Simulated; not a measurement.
# Mo5B2P (I4/mcm): from the first guess to the electronic structure

Aim: bring Mo5B2P (I4/mcm) to zero pressure, then compute its bands, density of states and charges.

Computed with an electronic-structure code (DFT r²SCAN, scalar-relativistic, plane waves, PAW (the target; the first runs use scalar-relativistic PBE), unless a step's input says otherwise).

**What was measured.**

Mo₅PB₂ is a metallic superconductor with the Cr₅B₃-type structure, also called the T₂ phase. The measurements described here were made on polycrystalline samples containing minor phases; the main phase made up 89 wt% of the material in [1] and about 80% in [2].

Rietveld refinement of powder X-ray data gave a = 5.97303 ± 0.00007 Å and c = 11.076 ± 0.001 Å for a nominally stoichiometric sample whose refined composition was Mo₅P₁.₀₇B₁.₉₃ [1]. A second refinement, at room temperature, gave a = 5.97105 ± 0.00005 Å and c = 11.07008 ± 0.00011 Å [2]. The differences, about 0.002 Å in a and 0.006 Å in c, exceed the fitting uncertainties.

Resistance vanishes at 8.8 ± 0.2 K in [1] and at 9.2 K in [2], where the transition begins at 9.5 K. Zero-field muon spin relaxation at 12 K and 2 K showed no sign of magnetic order or fluctuations [2].

The normal-state electronic heat-capacity coefficient is 3.07 mJ K⁻² per mole of atoms [1], or about 25 mJ K⁻² per mole of formula units, against 22.3 ± 0.2 mJ K⁻² per mole of formula units in [2]. Both include electron–phonon enhancement, so a bare band density of states should give a smaller coefficient.

The Debye temperatures depend on the model used. Low-temperature heat capacity gave 501 K [1], a combined Debye–Einstein fit to heat capacity gave 300 ± 5 K [2], and a Bloch–Grüneisen–Mott fit to resistivity gave 236 ± 5 K [2]. In the combined fit, an Einstein term carries the stiffer vibrations, so its Debye temperature is not equivalent to the low-temperature one.

Sources

[1] "Superconductivity at 9K in Mo5PB2 with evidence for multiple gaps" (2016, arXiv:1603.02892)
[2] "Multigap superconductivity in the Mo$_5$PB$_2$ boron-phosphorus compound" (2020, arXiv:2008.01982)

The values used for the comparison:

“Superconductivity at 9K in Mo5PB2 with evidence for multiple gaps”, 2016, arxiv:1603.02892 reports, for a powder of Mo5B2P at 300 K: lattice constant a 5.97303 ± 0.00007 Å; lattice constant c 11.076 ± 0.001 Å.

The runs below are set against these values where they give the same quantity.

**1. The structure to begin with**

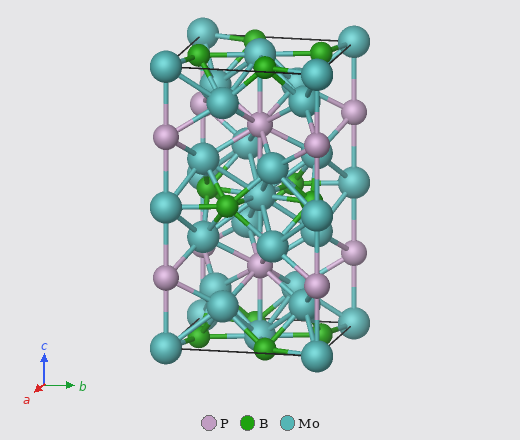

The starting structure, seen slightly off an axis (phosphorus pink, boron green, molybdenum teal). Atoms on the faces are drawn again on the opposite ones. The cell drawn here is the conventional one.

Structure file:

```
CELL_PARAMETERS angstrom
-2.98552 2.98552 5.53504
2.98552 -2.98552 5.53504
2.98552 2.98552 -5.53504
ATOMIC_POSITIONS crystal
P 0.25000 0.25000 0.00000
P 0.75000 0.75000 0.00000
B 0.87500 0.37500 0.25000
B 0.37500 0.12500 0.50000
B 0.12500 0.62500 0.75000
B 0.62500 0.87500 0.50000
Mo 0.80410 0.30410 0.83060
Mo 0.30410 0.47350 0.50000
Mo 0.47350 0.97350 0.16940
Mo 0.97350 0.80410 0.50000
Mo 0.69590 0.52650 0.50000
Mo 0.19590 0.69590 0.16940
Mo 0.02650 0.19590 0.50000
Mo 0.52650 0.02650 0.83060
Mo 0.00000 0.00000 0.00000
Mo 0.50000 0.50000 0.00000
```

**2. Full relaxation (PBE, 6×6×6 mesh)**

The input, input.yaml:

```yaml
crystal:
  lattice:
    - [-2.985525, 2.985525, 5.53504]
    - [2.985525, -2.985525, 5.53504]
    - [2.985525, 2.985525, -5.53504]
  atoms:
    - { symbol: P, position: [0.25, 0.25, 0.0] }
    - { symbol: P, position: [0.75, 0.75, 0.0] }
    - { symbol: B, position: [0.875, 0.375, 0.25] }
    - { symbol: B, position: [0.375, 0.125, 0.5] }
    - { symbol: B, position: [0.125, 0.625, 0.75] }
    - { symbol: B, position: [0.625, 0.875, 0.5] }
    - { symbol: Mo, position: [0.8041, 0.3041, 0.8306] }
    - { symbol: Mo, position: [0.3041, 0.4735, 0.5] }
    - { symbol: Mo, position: [0.4735, 0.9735, 0.1694] }
    - { symbol: Mo, position: [0.9735, 0.8041, 0.5] }
    - { symbol: Mo, position: [0.6959, 0.5265, 0.5] }
    - { symbol: Mo, position: [0.1959, 0.6959, 0.1694] }
    - { symbol: Mo, position: [0.0265, 0.1959, 0.5] }
    - { symbol: Mo, position: [0.5265, 0.0265, 0.8306] }
    - { symbol: Mo, position: [0.0, 0.0, 0.0] }
    - { symbol: Mo, position: [0.5, 0.5, 0.0] }
basis:
  ecutwfc: 420
  ecutrho_ratio: 4
kpoints:
  mp_grid: { grid: [6, 6, 6] }
hamiltonian:
  xc: pbe
scf:
  occupations: { method: gaussian, width: 0.05 }
output:
  forces: true
  stress: true
  eigenvalues: true
relax:
  f_tol: 0.03
  max_steps: 60
  cell: { stress_tol: 0.3 }
```

Command:

```
$ dft run input.yaml --threads 4 --pin off --max-ram 10240MiB --backend cpu --events-out ev --progress --plain --runs-dir out
```

Log:

```text
Warning: RAYON_NUM_THREADS=4 ignored (pool sized by the plan → 4); use --threads N
Engine: dft, x86_64-unknown-linux-gnu
Pseudopotentials: kind: paw
Pseudopotential: P, paw, valence charge 5, recommended cutoff 420 eV (normal), P.paw
Pseudopotential: B, paw, valence charge 3, recommended cutoff 420 eV (normal), B.paw
Pseudopotential: Mo, paw, valence charge 14, recommended cutoff 420 eV (normal), Mo.paw
Functional definition: PBE
  parameter kappa = 0.804
  parameter beta = 0.06672455060314922
  exchange = pbe_x(kappa = kappa, mu = beta*pi^2/3)
  correlation = pbe_c(beta = beta)
Crystal: 16 atoms, lattice volume = 197.343 Å³
Basis set: ecut = 420 eV, 3823 PW (Γ), exchange–correlation on 96×96×96 points (8 copies of the dense FFT grid, shifted against one another)
Bands: 98, of which v1, the nominal top of the filled ones, is band 81 counted from 1 (80 counted from 0)
Symmetry: 16 space group operations
Space group: I4/mcm (ITA 140), of the structure as read, at distance tolerance 5.8e-5 Å
k-points: 30 of 216
Non-local potential: P, projectors of the file, l = 0: 2, l = 1: 2, l = 2: 2
Non-local potential: B, projectors of the file, l = 0: 2, l = 1: 2, l = 2: 1
Non-local potential: Mo, projectors of the file, l = 0: 3, l = 1: 2, l = 2: 2, l = 3: 1
PAW form: soft (Blöchl's): semilocal exchange-correlation on the pseudo side does not see the compensation charge
PAW one-centre angular grid: P, 110 points (default); XC on 64 Gauss nodes
PAW one-centre angular grid: B, 110 points (default); XC on 64 Gauss nodes
PAW one-centre angular grid: Mo, 590 points (default); XC on 64 Gauss nodes
Initial density: superposition of atomic densities (neutral atoms: chi_scale 0, normalization atom), corrected by the library's trained network
Initial wavefunctions: pseudopotential atomic-orbital guess
Functional: x = pbe(κ = 0.804, μ = 0.2195149727645171), c = pbe(β = 0.06672455060314922)
SCF iter   1: F=—  HF=-51702.067759 eV  |F-HF|=—  |Δ(HF+E_count)|=         —  Δρ=4.15e-3  dr2=1.88e-2  ethr=1.77e-3  ⟨swp⟩=6.1  Hψ=10390  notcnv=0  defer=11
preconditioner: auto → Kerker (q_TF=auto, 2.640 Å⁻¹)  [metal: Δε(μ)=0.032 eV  Ē_g=5.845 eV  σ=0.050 eV  W_gap=0.34  n_scr=60 (ndim 8)  ℏωp=23.9 eV  f_vac=0.000  D(μ)=9.02/eV (n_scr^D=68)]
SCF iter   2: F=—  HF=-51702.067371 eV  |F-HF|=—  |Δ(HF+E_count)|=   3.88e-4  Δρ=2.36e-3  dr2=5.61e-3  ethr=1.16e-5  ⟨swp⟩=2.0  Hψ=3978  notcnv=0  defer=39
SCF iter   3: F=—  HF=-51702.067168 eV  |F-HF|=—  |Δ(HF+E_count)|=   2.03e-4  Δρ=2.96e-4  dr2=2.65e-4  ethr=3.46e-6  ⟨swp⟩=2.0  Hψ=3892  notcnv=0  defer=39
SCF iter   4: F=—  HF=-51702.067124 eV  |F-HF|=—  |Δ(HF+E_count)|=   4.42e-5  Δρ=9.30e-5  dr2=2.64e-5  ethr=1.64e-7  ⟨swp⟩=2.0  Hψ=3844  notcnv=0  defer=39
SCF iter   5: F=—  HF=-51702.067208 eV  |F-HF|=—  |Δ(HF+E_count)|=   8.42e-5  Δρ=1.94e-5  dr2=9.56e-7  ethr=1.63e-8  ⟨swp⟩=2.0  Hψ=3924  notcnv=0  defer=39
SCF iter   6: F=-51702.067208 eV  HF=-51702.067208 eV  |F-HF|=4.06e-9  |Δ(HF+E_count)|=   1.69e-7  Δρ=3.36e-6  dr2=1.77e-8  ethr=6.17e-11  ⟨swp⟩=9.7  Hψ=11504  notcnv=0
SCF 1 converged in 6 iterations: F = -51702.067208 eV  dr2 = 1.77e-8
relax step   1: F+E_penalty+E_count = -51702.06720804 eV  Δ(F+E_penalty+E_count) = +0.000e0 eV  max|allowed force component| = 4.134e-1 eV/Å  Δτ_max = 0.0000 Å  P = +4.229 GPa  Ω = 197.343 Å³  (6 SCF iters, dr2 threshold 1.00e-7 eV, accepted)
[... 13 lines left out ...]
relax step   2: F+E_penalty+E_count = -51702.12289564 eV  Δ(F+E_penalty+E_count) = -5.569e-2 eV  max|allowed force component| = 2.033e-1 eV/Å  Δτ_max = 0.0251 Å  P = -2.624 GPa  Ω = 201.477 Å³  energy of the carried Pulay correction = -2.114e-3 eV  (6 SCF iters, dr2 threshold 1.60e-6 eV, accepted)
[... 13 lines left out ...]
relax step   3: F+E_penalty+E_count = -51702.14910555 eV  Δ(F+E_penalty+E_count) = -2.621e-2 eV  max|allowed force component| = 1.274e-1 eV/Å  Δτ_max = 0.0067 Å  P = -0.315 GPa  Ω = 199.958 Å³  energy of the carried Pulay correction = -1.342e-3 eV  (6 SCF iters, dr2 threshold 1.60e-6 eV, accepted)
[... 11 lines left out ...]
relax step   4: F+E_penalty+E_count = -51702.15712475 eV  Δ(F+E_penalty+E_count) = -8.019e-3 eV  max|allowed force component| = 6.864e-2 eV/Å  Δτ_max = 0.0153 Å  P = +0.159 GPa  Ω = 199.685 Å³  energy of the carried Pulay correction = -1.203e-3 eV  (6 SCF iters, dr2 threshold 1.01e-6 eV, accepted)
[... 11 lines left out ...]
relax step   5: F+E_penalty+E_count = -51702.15958453 eV  Δ(F+E_penalty+E_count) = -2.460e-3 eV  max|allowed force component| = 2.608e-3 eV/Å  Δτ_max = 0.0126 Å  P = -0.007 GPa  Ω = 199.794 Å³  energy of the carried Pulay correction = -1.258e-3 eV  (6 SCF iters, dr2 threshold 2.94e-7 eV, accepted)
[... 15 lines left out ...]
relax step   6: F+E_penalty+E_count = -51702.16082596 eV  Δ(F+E_penalty+E_count) = -1.241e-3 eV  max|allowed force component| = 2.572e-3 eV/Å  Δτ_max = 0.0000 Å  P = -0.005 GPa  Ω = 199.794 Å³  stress off target by 8.69e-2 GPa  SCF on the basis re-selected at this cell (its energy is not comparable with the rows above)  (7 SCF iters)
basis re-selected at this cell: Δ(F+E_penalty+E_count) = -1.241e-3 eV, ΔP = +0.002 GPa vs the last step (what re-selecting the basis moved, of the pressure what is left beyond the Pulay correction that the steps carried, after the strain that the cell walked since its last selection, with what the two solves' SCF thresholds leave and, on support functions, any second-order correction that the steps lacked; it is no measure of the basis error at this ecutwfc). This SCF's stress stands 8.69e-2 GPa from its target on what of the cell is left free (relax.cell.stress_tol is 3.00e-1 GPa) and its largest allowed force component is 2.57e-3 eV/Å (relax.f_tol is 3.00e-2 eV/Å): within both
SCF converged after 7 iterations
Free energy (F): -51702.160826 eV
Harris-Foulkes:  -51702.160826 eV  (|F-HF|=1.46e-11)
Internal energy: -51702.148507 eV  (E = F + TS)
E sigma→0 (E₀):  -51702.154667 eV
Entropy (-TS):   -0.012319 eV (-0.770 meV/atom)
Fermi energy:    20.054282 eV
--- Per-component energies (eV) ---
  E_band       = -464.715419
  E_kinetic    = 4767.416351
  E_local      = -8595.385495  (includes V_loc(G=0)·N_el)
  E_nonlocal   = 1535.720759
  E_hartree    = 2936.372804
  E_xc         = -2098.362689
  E_vxc        = -2580.690240  (∫ρ·V_xc dr)
  E_paw        = -33465.490651  (= ΣΔE_a)
  E_vpaw       = -1464.522833  (= ΣTr[D̂ρ^β])
  E_aug_tail   = 0.000438  (compensation charges beyond the density's cutoff)
  E_ewald      = -16782.420024
  E_smearing   = -0.012319  (= −TS)
  E_closure    = -0.000000  (closes the sum)
  Σ components = -51702.160826   (vs F -51702.160826, Δ=0.00e0)
--- Forces (eV/Å), atoms counted from 1 ---
  atom   1  P     -0.00000000     0.00000000     0.00000000
  atom   2  P      0.00000000     0.00000000    -0.00000000
  atom   3  B     -0.00140569    -0.00140569    -0.00000000
  atom   4  B      0.00140569    -0.00140569    -0.00000000
  atom   5  B      0.00140569     0.00140569    -0.00000000
  atom   6  B     -0.00140569     0.00140569     0.00000000
  atom   7  Mo     0.00186729     0.00186729     0.00257204
  atom   8  Mo    -0.00186729     0.00186729     0.00257204
  atom   9  Mo    -0.00186729    -0.00186729     0.00257204
  atom  10  Mo     0.00186729    -0.00186729     0.00257204
  atom  11  Mo     0.00186729    -0.00186729    -0.00257204
  atom  12  Mo    -0.00186729    -0.00186729    -0.00257204
  atom  13  Mo    -0.00186729     0.00186729    -0.00257204
  atom  14  Mo     0.00186729     0.00186729    -0.00257204
  atom  15  Mo     0.00000000     0.00000000     0.00000000
  atom  16  Mo    -0.00000000     0.00000000     0.00000000
  max |Σ_I F_I| component: 8.67e-18 eV/Å
--- Stress (GPa, compression-positive) ---
       -0.050476      -0.000000      -0.000000
       -0.000000      -0.050476      -0.000000
       -0.000000      -0.000000       0.086887
  P = ⅓ Tr σ = -0.0047 GPa (-0.047 kbar)
--- Band table (eV; the first three rows and the last of 30) ---
  k-point 0: bands = ["-41.3783", "-41.2312", "-41.2255", "-41.2157", "-41.2026", "-41.2026", "-41.1954", "-41.1768", "-41.1768", "-41.1385", "-15.9581", "-15.8847", "-15.8847", "-15.7448", "-15.7217", "-15.7130", "-15.7130", "-15.6286", "-15.6249", "-15.4955", "-15.4955", "-15.4392", "-15.4259", "-15.3808", "-15.3284", "-15.3284", "-15.2725", "-15.2510", "-15.2173", "-15.1993", "-15.0856", "-15.0856", "-15.0707", "-15.0707", "-14.9954", "-14.9954", "-14.9739", "-14.9725", "-14.9311", "-14.9311", "7.1380", "8.2021", "9.9908", "10.2051", "12.7753", "12.7753", "13.1525", "13.6094", "13.6094", "14.1193", "14.2502", "14.6048", "14.9134", "14.9134", "15.0113", "15.4777", "15.7914", "15.8924", "15.9742", "15.9742", "16.1804", "16.1804", "16.5966", "16.5966", "16.6763", "16.7279", "17.0057", "17.0217", "17.0443", "17.0443", "17.1403", "18.0757", "18.0757", "18.1507", "18.1664", "18.2788", "18.3936", "19.7075", "19.7075", "20.3464", "20.3464", "20.4730", "20.5015", "20.6793", "20.7619", "20.7619", "20.7633", "20.8377", "20.8377", "21.0386", "21.2795", "21.4293", "21.7774", "21.8126", "21.9058", "22.0697", "22.0697", "22.2896"]
[... 3 lines left out ...]
--- Relaxed structure (5 steps of the walk, 5 accepted, 1 SCFs on fresh bases) ---
  F+E_penalty+E_count = -51702.16082596 eV   max|allowed force component| = 2.572e-3 eV/Å   (the final SCF, on the basis selected at the relaxed cell)
  cell:  # Å, volume = 199.7936 Å³
    - [-2.995747246526358, 2.995747246526358, 5.565589067847315]
    - [2.995747246526358, -2.995747246526358, 5.565589067847315]
    - [2.995747246526358, 2.995747246526358, -5.565589067847315]
  atoms:
    - { symbol: P, position: [0.25, 0.25, 4.312441127863751e-20] }
    - { symbol: P, position: [0.7499999999999998, 0.7499999999999998, 4.3124411278637523e-20] }
    - { symbol: B, position: [0.8809889606500698, 0.3809889606500697, 0.26197792130013947] }
    - { symbol: B, position: [0.38098896065006976, 0.11901103934993026, 0.5] }
    - { symbol: B, position: [0.1190110393499304, 0.6190110393499303, 0.7380220786998605] }
    - { symbol: B, position: [0.6190110393499302, 0.8809889606500697, 0.5] }
    - { symbol: Mo, position: [0.8059444871358854, 0.3059444871358854, 0.8313262861510193] }
    - { symbol: Mo, position: [0.3059444871358854, 0.47461820098486585, 0.4999999999999999] }
    - { symbol: Mo, position: [0.47461820098486585, 0.9746182009848658, 0.16867371384898047] }
    - { symbol: Mo, position: [0.9746182009848658, 0.8059444871358854, 0.4999999999999999] }
    - { symbol: Mo, position: [0.6940555128641144, 0.5253817990151339, 0.4999999999999999] }
    - { symbol: Mo, position: [0.1940555128641145, 0.6940555128641144, 0.16867371384898044] }
    - { symbol: Mo, position: [0.025381799015134016, 0.19405551286411446, 0.4999999999999999] }
    - { symbol: Mo, position: [0.5253817990151339, 0.025381799015134016, 0.8313262861510193] }
    - { symbol: Mo, position: [-5.07851298642326e-20, -8.483071771578752e-20, 4.312441127863728e-20] }
    - { symbol: Mo, position: [0.5, 0.5, 4.31244112786381e-20] }
```

It took 42 s on 4 threads of Intel Xeon Platinum 8488C (Sapphire Rapids), shared host; peak memory 1.1 GiB.

The steps of the relaxation:

| step | energy from step 1 (meV/atom) | largest force component (eV/Å) | pressure (GPa) | volume (Å³/atom) |
| --- | --- | --- | --- | --- |
| 1 | 0.0 | 0.413 | 4.23 | 12.334 |
| 2 | -3.5 | 0.203 | -2.62 | 12.592 |
| 3 | -5.1 | 0.127 | -0.32 | 12.497 |
| 4 | -5.6 | 0.069 | 0.16 | 12.480 |
| 5 | -5.8 | 0.003 | -0.01 | 12.487 |
| 6 | -5.9 | 0.003 | 0.00 | 12.487 |

Step 1 is the start. Step 6 repeats the geometry before it on a plane-wave basis chosen anew for the final cell, which shifts the energy by -0.1 meV/atom. The run keeps the 16 symmetry operations that it found, so it can't reach a distortion that breaks them.

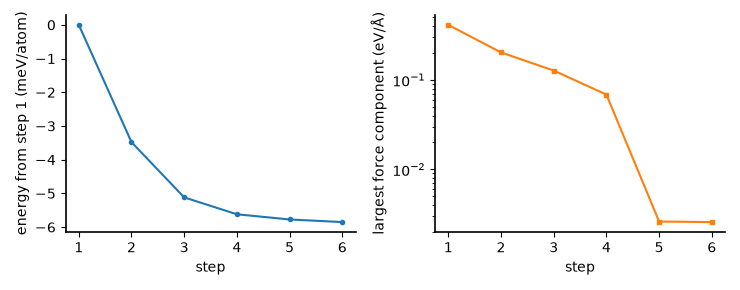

Energy and largest force along the relaxation.

Read off: volume 12.487 Å³/atom, pressure 0.00 GPa, a metal on this mesh.

(Part 1 of 4 ends here.)
